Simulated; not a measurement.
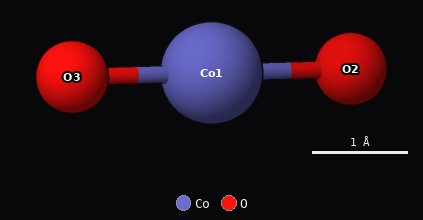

The input geometry (ball-and-stick view, seen at a tilt; atoms are numbered from 1 in the order of the input). Sticks mark near contacts. Bond lengths as drawn: Co–O 1.60 Å.

# Geometry relaxation, with input and output: CoO2 (charge −1)

System: CoO2, charge −1, multiplicity 5.
Method: UKS r2SCAN-D4/def2-TZVPD.

The geometry: r2SCAN-D4/def2-TZVPD start. Figures and captions count atoms from 1; the log counts them from 0 in places.

## Input
```yaml
crystal:
  periodic: [false, false, false]
  atoms:
    - {symbol: Co, position_ang: [-0.000013, 0.000000, -0.000000]}
    - {symbol: O, position_ang: [0.464915, 1.126696, -1.038386]}
    - {symbol: O, position_ang: [-0.464913, -1.126696, 1.038386]}
basis:
  gaussian: {orbitals: def2-TZVPD}
total_charge: -1
magnetization: {spin_polarized: true, initial_magnetization: 4}
hamiltonian: {xc: r2scan, dispersion: d4}
scf: {lower_state_search: "off"}
output: {orbitals: {seedname: orbitals}}
relax: {f_tol: 0.02, max_steps: 100}
```

Machine: 4 threads of Arm Neoverse N1, 23 GiB of memory available, shared host.

Command:
```bash
dft run in.yaml --threads 4 --pin off --events-out ev --progress --plain --max-ram 3916MiB
```

## Output
```
Functional definition: r2SCAN
  name "r2SCAN"
  cite "Furness, Kaplan, Ning, Perdew & Sun, J. Phys. Chem. Lett. 11, 8208 (2020) doi:10.1021/acs.jpclett.0c02405"
  cite "Furness, Kaplan, Ning, Perdew & Sun, J. Phys. Chem. Lett. 11, 9248 (2020) doi:10.1021/acs.jpclett.0c03077"
  parent r2scan
  parameter k0 = 0.174
  parameter k1 = 0.065
  parameter a1 = 4.9479
  exchange = r2scan_x(k0 = k0, k1 = k1, a1 = a1)
  correlation = r2scan_c
these checks for a lower state are left out or cut short: stability, starts, cluster_reference, orbital_swaps, neighbouring_geometries, increment
831 factors; their error is unknown
mean field evaluation 1: about -41674.8806 eV, gradient 1.3e2 eV
mean field evaluation 2: about -41238.0436 eV, gradient 4.4e2 eV
mean field evaluation 4: about -41667.0801 eV, gradient 1.4e2 eV
mean field evaluation 8: about -41721.1832 eV, gradient 2.3e0 eV
mean field evaluation 16: about -41721.3444 eV, gradient 1.9e-6 eV
mean field -41721.34442109 eV, -1533.2311277323 hartree, gradient 4.7e-6 eV, S^2 6.016609; 0 other end points of the search recorded, 0 dependent functions left out
the calculation of the forces begins
reference -41721.34444455 eV, -1533.2311285941 hartree; 24, 20 occupied and 104, 108 virtual orbitals, 831 factors
relax step   1: F+E_penalty+E_count = -41721.35554511 eV  Δ(F+E_penalty+E_count) = +0.000e0 eV  max|allowed force component| = 2.448e0 eV/Å  Δτ_max = 0.0000 Å  (58 SCF iters, accepted)
these checks for a lower state are left out or cut short: stability, starts, cluster_reference, orbital_swaps, neighbouring_geometries, increment
831 factors; their error is unknown
mean field -41721.54342262 eV, -1533.2384409036 hartree, gradient 7.8e-6 eV, S^2 6.018590; 0 other end points of the search recorded, 0 dependent functions left out
the calculation of the forces begins
reference -41721.54344631 eV, -1533.2384417739 hartree; 24, 20 occupied and 104, 108 virtual orbitals, 831 factors
relax step   2: F+E_penalty+E_count = -41721.55438296 eV  Δ(F+E_penalty+E_count) = -1.988e-1 eV  max|allowed force component| = 1.058e0 eV/Å  Δτ_max = 0.0405 Å  (28 SCF iters, accepted)
these checks for a lower state are left out or cut short: stability, starts, cluster_reference, orbital_swaps, neighbouring_geometries, increment
831 factors; their error is unknown
mean field evaluation 32: about -41721.5985 eV, gradient 4.7e-4 eV
mean field -41721.59847979 eV, -1533.2404642170 hartree, gradient 2.2e-6 eV, S^2 6.020290; 0 other end points of the search recorded, 0 dependent functions left out
the calculation of the forces begins
reference -41721.59850363 eV, -1533.2404650934 hartree; 24, 20 occupied and 104, 108 virtual orbitals, 831 factors
relax step   3: F+E_penalty+E_count = -41721.60931094 eV  Δ(F+E_penalty+E_count) = -5.493e-2 eV  max|allowed force component| = 1.406e-1 eV/Å  Δτ_max = 0.0331 Å  (25 SCF iters, accepted)
these checks for a lower state are left out or cut short: stability, starts, cluster_reference, orbital_swaps, neighbouring_geometries, increment
831 factors; their error is unknown
mean field -41721.59963267 eV, -1533.2405065847 hartree, gradient 1.2e-6 eV, S^2 6.020594; 0 other end points of the search recorded, 0 dependent functions left out
the calculation of the forces begins
reference -41721.59965655 eV, -1533.2405074621 hartree; 24, 20 occupied and 104, 108 virtual orbitals, 831 factors
relax step   4: F+E_penalty+E_count = -41721.61044168 eV  Δ(F+E_penalty+E_count) = -1.131e-3 eV  max|allowed force component| = 1.711e-3 eV/Å  Δτ_max = 0.0058 Å  (26 SCF iters, accepted)
```

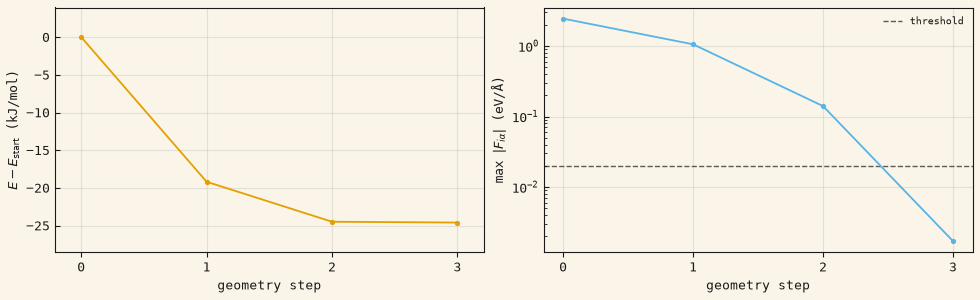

Progress of the relaxation, step by step (the first geometry is step 0 here and step 1 in the log).

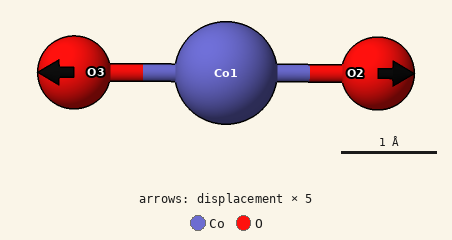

The starting structure with the displacements as black arrows, magnified 5 times (ball-and-stick view, seen at a tilt). The two geometries are laid on each other by the best rigid fit. Over 3 geometry steps the energy falls by 24.6 kJ/mol. Largest force component: 2.4 eV/Å at the start, 0.0017 eV/Å at the end. The largest moves after the best rigid fit, 0.079 Å, are those of O2 and O3. Co stays in place. Among the contacts that change: Co1–O2 1.601 → 1.681 Å. (Atoms are counted from 1 in the order of the input.)

```
Total energy: -41721.61046555 eV, -1533.2409046857 hartree
Atom 0 at    -0.000012     0.000003    -0.000003 Å, force     0.000002    -0.000000     0.000000 eV/Å
Atom 1 at     0.487957     1.182538    -1.089851 Å, force    -0.000707    -0.001711     0.001577 eV/Å
Atom 2 at    -0.487956    -1.182541     1.089854 Å, force     0.000705     0.001711    -0.001577 eV/Å
Dipole moment:    -0.000016     0.000004    -0.000003 e Å
Checks for a lower state left out: stability, starts, cluster_reference, orbital_swaps, neighbouring_geometries, increment
```

## Trajectory as extended XYZ (Å, eV, eV/Å), 4 frames, from step=1 to step=4
```
3
Properties=species:S:1:pos:R:3:forces:R:3 step=1 energy=-41721.35554
Co    0.0000    0.0000    0.0000   -0.0001   0.0000   0.0000
O     0.4649    1.1267   -1.0384    1.0101   2.4479  -2.2561
O    -0.4649   -1.1267    1.0384   -1.0101  -2.4479   2.2561
3
Properties=species:S:1:pos:R:3:forces:R:3 step=2 energy=-41721.55438
Co    0.0000    0.0000    0.0000    0.0001   0.0002  -0.0002
O     0.4767    1.1552   -1.0647    0.4364   1.0576  -0.9747
O    -0.4767   -1.1552    1.0647   -0.4365  -1.0578   0.9749
3
Properties=species:S:1:pos:R:3:forces:R:3 step=3 energy=-41721.60931
Co    0.0000    0.0000    0.0000    0.0000   0.0000   0.0000
O     0.4863    1.1785   -1.0861    0.0580   0.1406  -0.1296
O    -0.4863   -1.1785    1.0861   -0.0580  -0.1406   0.1296
3
Properties=species:S:1:pos:R:3:forces:R:3 step=4 energy=-41721.61044
Co    0.0000    0.0000    0.0000    0.0000   0.0000   0.0000
O     0.4880    1.1825   -1.0899   -0.0007  -0.0017   0.0016
O    -0.4880   -1.1825    1.0899    0.0007   0.0017  -0.0016
```

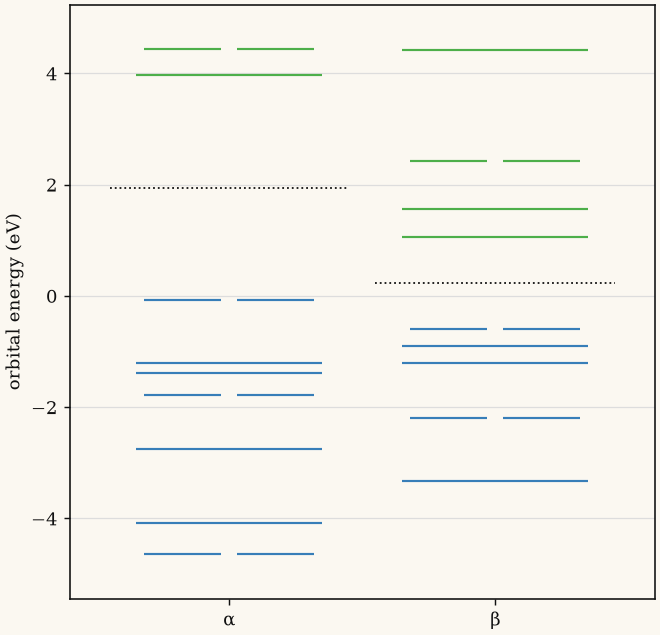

Orbital energies near the frontier for α and β spins; the dotted line parts filled from empty levels, and levels within 0.02 eV of each other stand side by side. α: highest filled −0.07 eV, lowest empty 3.96 eV, 4.03 eV apart; β: highest filled −0.60 eV, lowest empty 1.06 eV, 1.66 eV apart.

## Results in brief

```json
{"quantity": "outcome", "value": "converged"}
{"quantity": "total energy", "value": "−41721.6105 eV"}
{"quantity": "mean-field energy", "value": "−41721.5997 eV"}
{"quantity": "dispersion energy", "value": "−0.0108 eV"}
{"quantity": "⟨S²⟩", "value": "6.021"}
{"quantity": "HOMO (either spin)", "value": "−0.07 eV"}
{"quantity": "LUMO (either spin)", "value": "1.06 eV"}
{"quantity": "largest force (length of the vector) at the end", "value": "0.002 eV/Å"}
{"quantity": "wall time", "value": "13 s (CPU time 48 s)"}
{"quantity": "peak memory", "value": "0.29 GiB"}
```
